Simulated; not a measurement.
**Single-point calculation, with input and output: Ni4Si8F**

- system: Ni4Si8F (slab, 13 atoms in the cell)
- method: DFT, LDA, plane waves, PAW, no spin polarisation

The structure derives from an entry of the Crystallography Open Database. Figures and captions count atoms from 1; the log counts them from 0 in places.

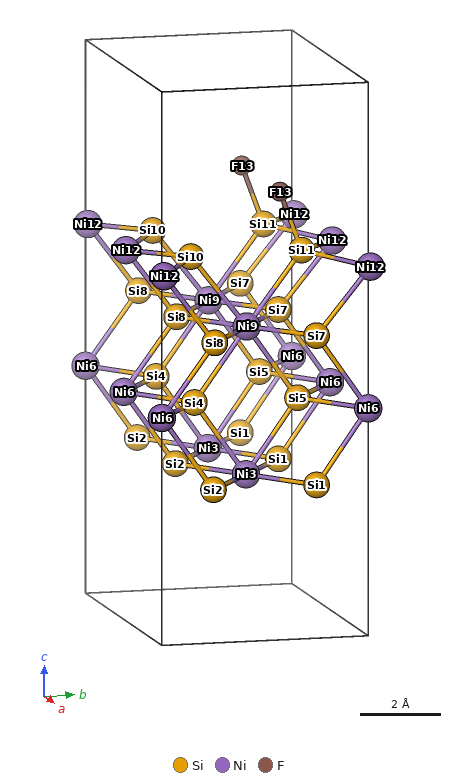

*The structure as given in the input (ball-and-stick view of the 2 × 1 repeat of the cell, with the vacuum cut short, seen slightly off an axis; atoms are numbered from 1 in the order of the input). An atom can appear more than once, as a periodic image.*

## Input
```yaml
crystal:
  lattice:
    - [3.8123023665, 0.0, 0.0]
    - [0.0, 5.3914097106, 0.0]
    - [0.0, 0.0, 24.7184535498]
  atoms:
    - { symbol: Si, position: [0.0, 0.75, 0.3438726449] }
    - { symbol: Si, position: [0.0, 0.25, 0.3438726449] }
    - { symbol: Ni, position: [0.5, 0.5, 0.3438726449] }
    - { symbol: Si, position: [0.5, 0.25, 0.4209871448] }
    - { symbol: Si, position: [0.5, 0.75, 0.4209871448] }
    - { symbol: Ni, position: [0.0, 0.0, 0.4209871448] }
    - { symbol: Si, position: [0.0, 0.7498391933, 0.4990679326] }
    - { symbol: Si, position: [0.0, 0.256431396, 0.4964986208] }
    - { symbol: Ni, position: [0.5, 0.5037607329, 0.4974911541] }
    - { symbol: Si, position: [0.5, 0.2332577583, 0.5728689516] }
    - { symbol: Si, position: [0.5, 0.7696741593, 0.574195717] }
    - { symbol: Ni, position: [0.0, 0.0108677227, 0.5681889926] }
    - { symbol: F, position: [0.5, 0.6647758349, 0.6360094423] }
basis:
  ecutwfc: 420
kpoints:
  mp_grid: { grid: [8, 6, 1] }
hamiltonian:
  xc: lda
scf:
  occupations: { method: gaussian, width: 0.1 }
  initial_density: { chi_scale: 0.0 }
output:
  forces: true
  eigenvalues: true
efield:
  axis: 3
  dipole_correction: true
  ramp_width: 0.04
```

Hardware: 2 threads of Intel Xeon (Granite Rapids), 32 GiB of memory available, shared host.

Command:
```bash
dft run input.yaml --threads 2 --pin off --max-ram 5120MiB --backend cpu --events-out ev --progress --plain --runs-dir out
```

## Output
```
Engine: dft, x86_64-unknown-linux-gnu
Pseudopotentials: kind: paw
Pseudopotential: Si, paw, valence charge 4, recommended cutoff 420 eV (normal), Si.paw
Pseudopotential: Ni, paw, valence charge 18, recommended cutoff 420 eV (normal), Ni.paw
Pseudopotential: F, paw, valence charge 7, recommended cutoff 420 eV (normal), F.paw
Functional definition: SPW92
  exchange = slater_x
  correlation = pw_c
Crystal: 13 atoms, lattice volume = 508.055 Å³
Basis set: ecut = 420 eV, 9873 PW (Γ)
Bands: 69, of which v1, the nominal top of the filled ones, is band 56 counted from 1 (55 counted from 0)
Symmetry: 2 space group operations
Space group: Pm (ITA 6), of the structure as read, at distance tolerance 8.0e-5 Å
k-points: 20 of 48 (time reversal used)
Non-local potential: Si, projectors of the file, l = 0: 2, l = 1: 2, l = 2: 2
Non-local potential: Ni, projectors of the file, l = 0: 3, l = 1: 2, l = 2: 3, l = 3: 1
Non-local potential: F, projectors of the file, l = 0: 2, l = 1: 2, l = 2: 1
PAW form: soft (Blöchl's): semilocal exchange-correlation on the pseudo side does not see the compensation charge
PAW frozen core: Si, regenerated for the run's functional, and the local potential with it (the file was generated under x = pbe(κ = 0.804, μ = 0.2195149727645171), c = pbe(β = 0.06672455060314922))
PAW frozen core: Ni, regenerated for the run's functional, and the local potential with it (the file was generated under x = pbe(κ = 0.804, μ = 0.2195149727645171), c = pbe(β = 0.06672455060314922))
PAW frozen core: F, regenerated for the run's functional, and the local potential with it (the file was generated under x = pbe(κ = 0.804, μ = 0.2195149727645171), c = pbe(β = 0.06672455060314922))
PAW one-centre angular grid: Si, 110 points (default); XC on 64 Gauss nodes
PAW one-centre angular grid: Ni, 590 points (default); XC on 64 Gauss nodes
PAW one-centre angular grid: F, 110 points (default); XC on 64 Gauss nodes
Initial density: superposition of atomic densities (chi_scale 0, normalization cell)
Initial wavefunctions: pseudopotential atomic-orbital guess
Functional: x = slater, c = lda
SCF iter   1: F=—  HF=-28764.454024 eV  |F-HF|=—  |Δ(HF+E_count)|=         —  Δρ=6.61e-2  dr2=3.01e1  ethr=3.10e-3  p=-0.003 e·Å  D=-1.07e-3 V/Å  ΔV_dip=0.03 eV  dr2_dipole=2.26e-1  V_vac-E_F(+/−)=7.71/7.69 eV  ⟨swp⟩=11.3  Hψ=7779  notcnv=0  defer=9
efield: sawtooth ramp at fractional position 0.9699 (placed from the atoms, in the widest stretch of the axis that holds none; the zero of the levels goes with the place), width 0.0400; the density the first Hamiltonian is built on has a dipole p = -0.003 e·Å; the dipole correction subtracts the counter field D = -1.07e-3 V/Å, which shifts the + side's vacuum level by +0.03 eV against the − side's; the planar-averaged density in the ramp window peaks in size at 3.8e-6 e/Å³
preconditioner: auto → LDOS  [metal: Δε(μ)=0.006 eV  Ē_g=8.056 eV  σ=0.100 eV  W_gap=0.03  n_scr=84 (ndim 8)  ℏωp=14.5 eV  f_vac=0.595  D(μ)=5.46/eV (n_scr^D=24)  β→1.0]
SCF iter   2: F=—  HF=-28760.364522 eV  |F-HF|=—  |Δ(HF+E_count)|=    4.09e0  Δρ=6.16e-2  dr2=1.28e1  ethr=3.10e-3  p=-0.072 e·Å  D=-2.58e-2 V/Å  ΔV_dip=0.64 eV  dr2_dipole=1.40e-1  V_vac-E_F(+/−)=5.57/4.93 eV  ⟨swp⟩=5.0  Hψ=3691  notcnv=0  defer=115
SCF iter   3: F=—  HF=-28759.858607 eV  |F-HF|=—  |Δ(HF+E_count)|=   5.06e-1  Δρ=4.86e-2  dr2=7.82e0  ethr=3.10e-3  p=-0.081 e·Å  D=-2.87e-2 V/Å  ΔV_dip=0.71 eV  dr2_dipole=1.85e-2  V_vac-E_F(+/−)=6.36/5.65 eV  ⟨swp⟩=3.1  Hψ=3092  notcnv=0  defer=122
SCF iter   4: F=—  HF=-28758.981581 eV  |F-HF|=—  |Δ(HF+E_count)|=   8.77e-1  Δρ=1.64e-2  dr2=1.09e0  ethr=3.10e-3  p=-0.092 e·Å  D=-3.26e-2 V/Å  ΔV_dip=0.81 eV  dr2_dipole=7.27e-3  V_vac-E_F(+/−)=6.20/5.40 eV  ⟨swp⟩=2.1  Hψ=2112  notcnv=0  defer=126
SCF iter   5: F=—  HF=-28758.849391 eV  |F-HF|=—  |Δ(HF+E_count)|=   1.32e-1  Δρ=5.60e-3  dr2=1.20e-1  ethr=9.82e-4  p=-0.092 e·Å  D=-3.28e-2 V/Å  ΔV_dip=0.81 eV  dr2_dipole=1.01e-3  V_vac-E_F(+/−)=5.99/5.18 eV  ⟨swp⟩=2.0  Hψ=2024  notcnv=0  defer=126
SCF iter   6: F=—  HF=-28758.841503 eV  |F-HF|=—  |Δ(HF+E_count)|=   7.89e-3  Δρ=1.92e-3  dr2=1.39e-2  ethr=1.08e-4  p=-0.094 e·Å  D=-3.33e-2 V/Å  ΔV_dip=0.82 eV  dr2_dipole=4.34e-4  V_vac-E_F(+/−)=5.94/5.12 eV  ⟨swp⟩=2.0  Hψ=2124  notcnv=0  defer=126
SCF iter   7: F=—  HF=-28758.840854 eV  |F-HF|=—  |Δ(HF+E_count)|=   6.50e-4  Δρ=5.47e-4  dr2=1.28e-3  ethr=1.25e-5  p=-0.094 e·Å  D=-3.37e-2 V/Å  ΔV_dip=0.83 eV  dr2_dipole=1.81e-5  V_vac-E_F(+/−)=5.92/5.09 eV  ⟨swp⟩=2.0  Hψ=2009  notcnv=0  defer=124
SCF iter   8: F=—  HF=-28758.841130 eV  |F-HF|=—  |Δ(HF+E_count)|=   2.76e-4  Δρ=2.04e-4  dr2=2.24e-4  ethr=1.15e-6  p=-0.094 e·Å  D=-3.34e-2 V/Å  ΔV_dip=0.83 eV  dr2_dipole=3.78e-6  V_vac-E_F(+/−)=5.92/5.09 eV  ⟨swp⟩=2.5  Hψ=2208  notcnv=0  defer=121
SCF iter   9: F=—  HF=-28758.841176 eV  |F-HF|=—  |Δ(HF+E_count)|=   4.57e-5  Δρ=1.23e-4  dr2=6.55e-5  ethr=2.02e-7  p=-0.093 e·Å  D=-3.33e-2 V/Å  ΔV_dip=0.82 eV  dr2_dipole=1.39e-6  V_vac-E_F(+/−)=5.91/5.09 eV  ⟨swp⟩=1.9  Hψ=1719  notcnv=0  defer=121
SCF iter  10: F=—  HF=-28758.840936 eV  |F-HF|=—  |Δ(HF+E_count)|=   2.40e-4  Δρ=3.39e-5  dr2=7.54e-6  ethr=5.90e-8  p=-0.093 e·Å  D=-3.33e-2 V/Å  ΔV_dip=0.82 eV  dr2_dipole=6.05e-7  V_vac-E_F(+/−)=5.91/5.09 eV  ⟨swp⟩=2.0  Hψ=1851  notcnv=0  defer=121
SCF iter  11: F=—  HF=-28758.840945 eV  |F-HF|=—  |Δ(HF+E_count)|=   9.38e-6  Δρ=1.76e-5  dr2=1.90e-6  ethr=6.79e-9  p=-0.093 e·Å  D=-3.32e-2 V/Å  ΔV_dip=0.82 eV  dr2_dipole=3.09e-7  V_vac-E_F(+/−)=5.91/5.09 eV  ⟨swp⟩=2.2  Hψ=1975  notcnv=0  defer=121
SCF iter  12: F=—  HF=-28758.840951 eV  |F-HF|=—  |Δ(HF+E_count)|=   5.83e-6  Δρ=6.99e-6  dr2=3.48e-7  ethr=1.71e-9  p=-0.093 e·Å  D=-3.32e-2 V/Å  ΔV_dip=0.82 eV  dr2_dipole=6.42e-8  V_vac-E_F(+/−)=5.91/5.09 eV  ⟨swp⟩=1.8  Hψ=1557  notcnv=0  defer=121
SCF iter  13: F=-28758.840952 eV  HF=-28758.840952 eV  |F-HF|=6.84e-8  |Δ(HF+E_count)|=   9.57e-7  Δρ=3.39e-6  dr2=5.96e-8  ethr=9.01e-11  p=-0.093 e·Å  D=-3.32e-2 V/Å  ΔV_dip=0.82 eV  dr2_dipole=4.77e-9  V_vac-E_F(+/−)=5.91/5.09 eV  ⟨swp⟩=18.6  Hψ=8498  notcnv=0
SCF 1 converged in 13 iterations: F = -28758.840952 eV  dr2 = 5.96e-8
  greatest PAW one-centre occupation: 1.002 electrons in one spin orbital (limit 2), on the Ni atom at site 2 (counted from 0), in its partial waves of l = 1
```

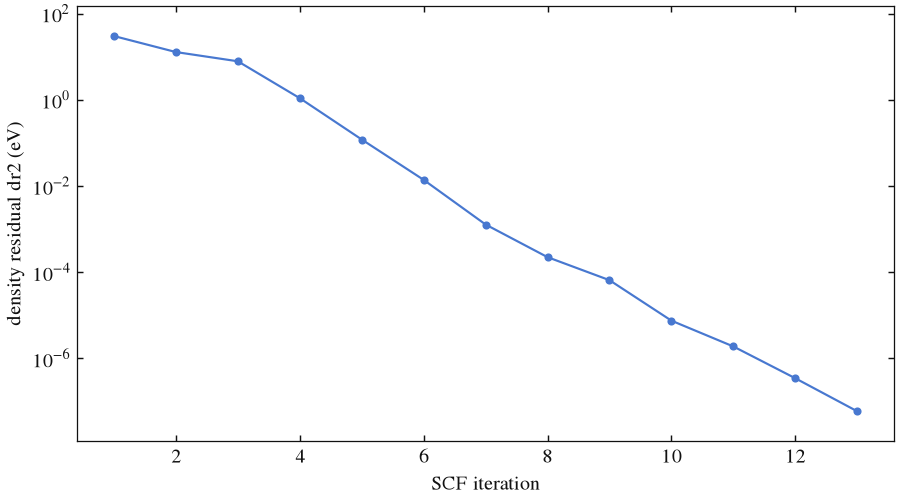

*Convergence of the self-consistent field: density residual dr2 against the SCF iteration.*

The residual falls at every step.

```
SCF converged after 13 iterations
Free energy (F): -28758.840952 eV
Harris-Foulkes:  -28758.840952 eV  (|F-HF|=6.84e-8)
Internal energy: -28758.817933 eV  (E = F + TS)
E sigma→0 (E₀):  -28758.829443 eV
Entropy (-TS):   -0.023019 eV (-1.771 meV/atom)
Fermi energy:    0.308026 eV
Dipole field:    D = -0.033182 V/Å  (p = -0.093164 e·Å, saw-weighted, corrected)
Work function:   Φ+ = 5.9119 eV   Φ− = 5.0917 eV
Levels:          The Fermi level and band energies are counted from a zero that moves with the ramp; work functions are not
--- Per-component energies (eV) ---
  E_band       = -2727.466515
  E_kinetic    = 1684.828523
  E_local      = -122729.218190  (includes V_loc(G=0)·N_el)
  E_nonlocal   = 2824.884420
  E_hartree    = 59301.396300
  E_xc         = -864.500506
  E_vxc        = -929.045939  (∫ρ·V_xc dr)
  E_paw        = -10320.745306  (= ΣΔE_a)
  E_vpaw       = -2179.858443  (= ΣTr[D̂ρ^β])
  E_aug_tail   = 0.003875  (compensation charges beyond the density's cutoff)
  E_efield     = 0.001546  (sawtooth field / dipole correction)
  E_vefield    = -1.877030  (∫n·V_field dr)
  E_ewald      = 41342.007025
  E_core_change = 2.524379  (= ΣΔE_core)
  E_smearing   = -0.023019  (= −TS)
  E_closure    = -0.000000  (closes the sum)
  Σ components = -28758.840952   (vs F -28758.840952, Δ=0.00e0)
--- Forces (eV/Å), atoms counted from 1 ---
  atom   1  Si     0.00000000     0.22690803    -0.07805030
  atom   2  Si     0.00000000    -0.21907503    -0.15518745
  atom   3  Ni     0.00000000    -0.03931607     0.99180857
  atom   4  Si     0.00000000     0.01845068    -0.51615316
  atom   5  Si     0.00000000     0.01652893    -0.55421124
  atom   6  Ni     0.00000000     0.00287112     0.75597390
  atom   7  Si     0.00000000     0.01089676     0.02684697
  atom   8  Si     0.00000000    -0.01883962     0.02647979
  atom   9  Ni     0.00000000     0.00483412    -0.02184470
  atom  10  Si     0.00000000    -0.07824953    -0.05928840
  atom  11  Si     0.00000000     0.00085391     0.20908277
  atom  12  Ni     0.00000000    -0.01849707    -0.23279579
  atom  13  F      0.00000000     0.09266218    -0.39296384
  max |Σ_I F_I| component: 3.03e-4 eV/Å
--- Band table (eV; the first three rows and the last of 20) ---
  k-point 0: bands = ["-103.3056", "-103.2110", "-102.7473", "-102.5618", "-64.1531", "-64.1334", "-64.1283", "-64.0775", "-64.0613", "-63.9934", "-63.7242", "-63.5920", "-63.5248", "-63.4476", "-63.4239", "-63.2405", "-24.3169", "-12.8082", "-11.2580", "-9.2537", "-8.8744", "-7.8393", "-7.4710", "-7.1018", "-6.5360", "-6.2025", "-5.5993", "-5.4440", "-5.2839", "-4.5024", "-4.4783", "-4.2604", "-3.8009", "-3.7715", "-3.5626", "-3.3452", "-3.1397", "-3.1341", "-3.0171", "-2.9604", "-2.9161", "-2.8653", "-2.7457", "-2.5905", "-2.3175", "-2.2423", "-1.9324", "-1.8429", "-1.8319", "-1.7289", "-1.3432", "-1.0350", "-1.0253", "0.1959", "0.8576", "0.9120", "1.4159", "1.8820", "2.2165", "2.5965", "2.6562", "3.1018", "3.3093", "3.5227", "3.6158", "4.3640", "4.5259", "4.9900", "5.0088"]
  k-point 1: bands = ["-103.3056", "-103.2110", "-102.7473", "-102.5618", "-64.1531", "-64.1334", "-64.1283", "-64.0775", "-64.0613", "-63.9934", "-63.7242", "-63.5921", "-63.5249", "-63.4476", "-63.4239", "-63.2405", "-24.3167", "-12.6732", "-11.1366", "-9.6707", "-9.1710", "-8.2070", "-7.4752", "-6.8692", "-6.2755", "-5.8920", "-5.7255", "-5.4461", "-4.9626", "-4.5682", "-4.4825", "-4.2754", "-4.0599", "-3.6340", "-3.4791", "-3.4487", "-3.1180", "-3.0738", "-3.0488", "-2.9125", "-2.8104", "-2.6620", "-2.6545", "-2.6183", "-2.3263", "-2.2401", "-2.0452", "-1.8103", "-1.7135", "-1.5792", "-1.2282", "-0.9757", "-0.5722", "0.0064", "0.6973", "0.9489", "1.3353", "1.7236", "1.8775", "2.0645", "2.5273", "3.2708", "3.3218", "3.6954", "3.7839", "3.9496", "4.2407", "4.7240", "5.1200"]
  k-point 2: bands = ["-103.3056", "-103.2110", "-102.7473", "-102.5618", "-64.1531", "-64.1334", "-64.1283", "-64.0775", "-64.0613", "-63.9934", "-63.7242", "-63.5921", "-63.5249", "-63.4476", "-63.4239", "-63.2405", "-24.3164", "-12.2709", "-10.8013", "-10.6931", "-9.4773", "-8.4939", "-7.6293", "-6.9976", "-6.1790", "-5.7397", "-5.4503", "-5.0236", "-4.7361", "-4.4821", "-4.3966", "-4.2741", "-4.1645", "-3.6907", "-3.5325", "-3.3889", "-3.0832", "-2.9683", "-2.8996", "-2.8198", "-2.6932", "-2.6029", "-2.5125", "-2.3957", "-2.3335", "-2.2535", "-2.1668", "-1.5924", "-1.3369", "-1.1568", "-0.8524", "-0.8056", "-0.4625", "0.0876", "0.3583", "0.5433", "1.0072", "1.1209", "1.4298", "2.1679", "2.4146", "3.0641", "3.1316", "3.3123", "3.5604", "3.8809", "4.0947", "4.2674", "4.7379"]
  k-point 19: bands = ["-103.3056", "-103.2110", "-102.7473", "-102.5618", "-64.1530", "-64.1334", "-64.1288", "-64.0775", "-64.0618", "-63.9933", "-63.7248", "-63.5919", "-63.5254", "-63.4475", "-63.4238", "-63.2404", "-24.3021", "-9.5670", "-9.5582", "-9.2486", "-9.1528", "-8.6852", "-8.1538", "-8.0792", "-7.9967", "-6.5314", "-5.9827", "-5.7781", "-5.1784", "-5.0448", "-4.8621", "-4.6000", "-3.9265", "-3.8675", "-3.5991", "-3.5897", "-3.3690", "-3.2627", "-2.9709", "-2.9066", "-2.8198", "-2.7866", "-2.7409", "-2.7394", "-2.6269", "-2.5455", "-2.3472", "-2.2478", "-1.9412", "-1.8241", "-1.5013", "-1.4607", "-0.9060", "-0.7658", "-0.5044", "0.3890", "1.3845", "1.4159", "1.7752", "2.3296", "2.6884", "2.7928", "2.8530", "2.9436", "3.3948", "3.5712", "3.8526", "4.3350", "5.9539"]
```

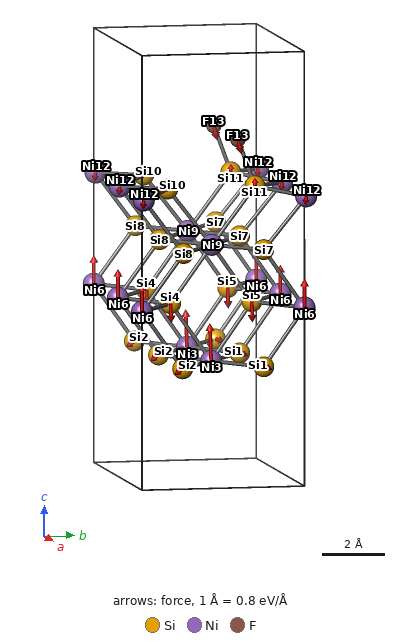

*Forces on the atoms as red arrows (ball-and-stick view of the 2 × 1 repeat of the cell, with the vacuum cut short, seen slightly off an axis; atoms are numbered from 1 in the order of the input); the smallest are left out.*

The largest act on Ni3 (0.99 eV/Å); Ni6 (0.76 eV/Å); Si5 (0.55 eV/Å); Si4 (0.52 eV/Å), among others. The geometry is not a stationary point of this energy.

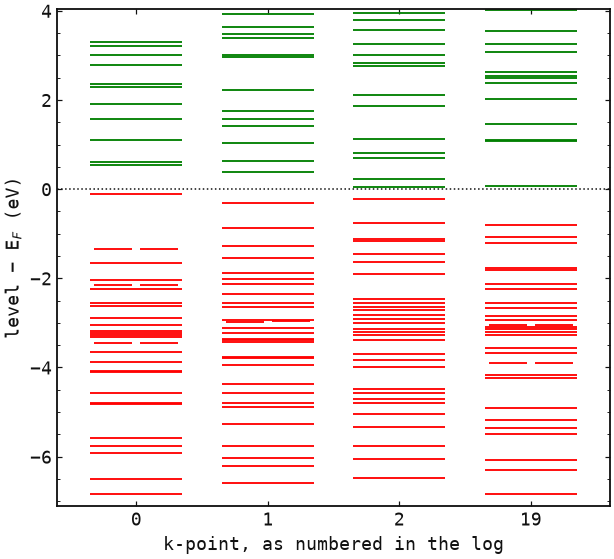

*Kohn–Sham levels near the Fermi level (dotted) at the few k-points that the log prints; levels within 0.02 eV of each other stand side by side.*

The system is metallic on the full mesh.

## Results in brief

```csv
quantity,value
outcome,converged
electrons treated,111
free energy,−28758.8410 eV
Fermi energy,0.308 eV
gap on the k-point mesh,none (metallic)
largest force (length of the vector),0.993 eV/Å
wall time,22 s (CPU time 43 s)
peak memory,0.97 GiB
```

## Remarks

Settings chosen away from the usual ones: hamiltonian.xc set to lda (from pbesol); scf.initial_density.chi_scale set to 0.0. The run has no spin polarisation, so a magnetic state may lie lower.
